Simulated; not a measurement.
# Band structures of MoS₂ and WS₂

MoS₂ and WS₂ in one structure type (P6₃/mmc), both calculated with the LDA functional. They differ in one element alone, Mo and W, which stand in one column of the periodic table. Each panel has its zero at its own valence-band top.

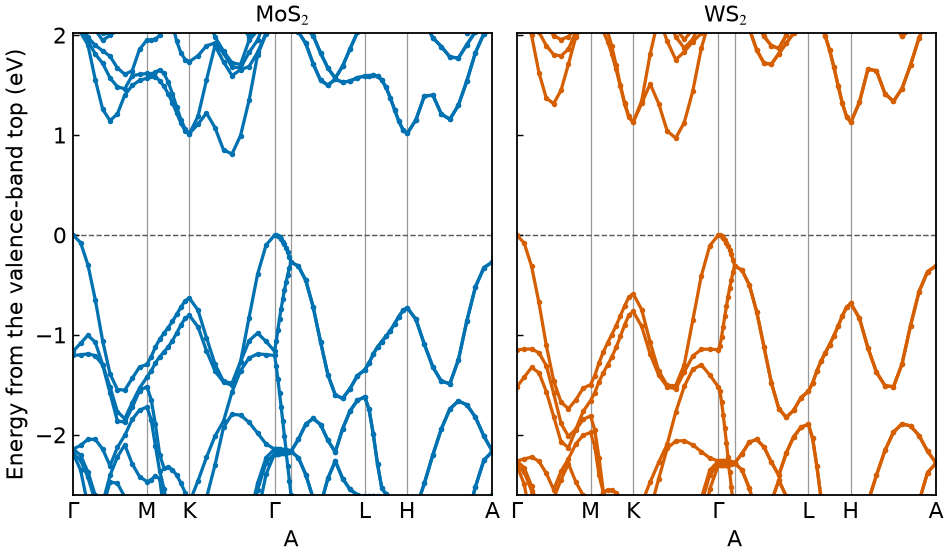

| compound | a (Å) | gap on the path (eV) | kind | valence top | conduction bottom |
| --- | --- | --- | --- | --- | --- |
| MoS₂ | 3.17 | 0.81 | indirect | Γ | between Γ and K (about 50 % of the way from Γ) |
| WS₂ | 3.18 | 0.97 | indirect | Γ | between K and Γ (about 50 % of the way from K) |

From MoS₂ to WS₂ the gap rises, from 0.81 to 0.97 eV. Both gaps are indirect on this path. Spin–orbit coupling is left out, which matters most for the heaviest of them.

Wall times of the underlying runs (SCF and bands, LDA, 6 atoms, k-mesh 6×6×2, cutoff 420 eV), all on 1 × NVIDIA H100 80GB HBM3 (shared by up to 6 runs) with 3 threads of AMD EPYC 7R13 (Zen 3), shared host:

| formula | wall time |
| --- | --- |
| MoS2 | 11 s |
| WS2 | 12 s |
